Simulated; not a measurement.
# Which axis? Three views of KNa₂

KNa₂ (space group P6₃/mmc, No. 194), a = 7.108 Å and c = 11.700 Å. The picture shows the structure after relaxing cell and atoms with LDA.

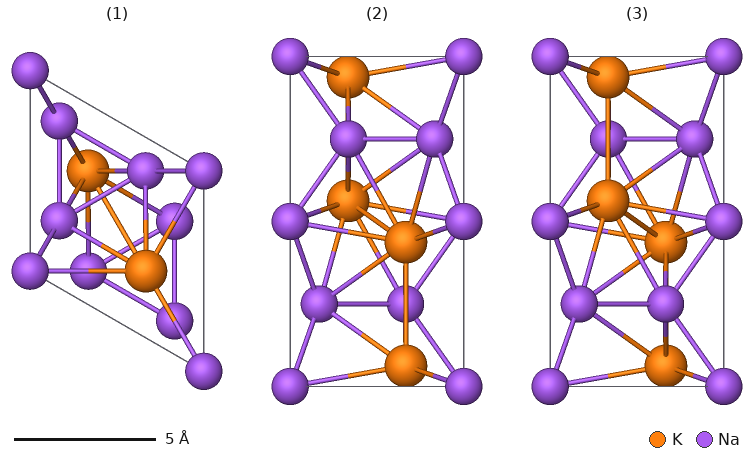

**Which panel looks down c?** Panel (1). Down c the outline of a hexagonal cell is a rhombus with angles of 60° and 120°, 7.11 Å on a side. The other two show rectangles of 6.16 by 11.70 Å, since a and b make an angle of 120° and so one of them is seen foreshortened.

Atoms that lie behind one another merge in such a view: the 22 balls drawn show at 14 places down a, 14 places down b and 12 places down c.

Whether KNa₂ takes this structure at room conditions isn't tested here.

Measured cost: 83 s on 4 threads of Arm Neoverse V1, shared host (cell relaxation, LDA, KNa2, 12 atoms, k-mesh 6×6×4, cutoff 420 eV).
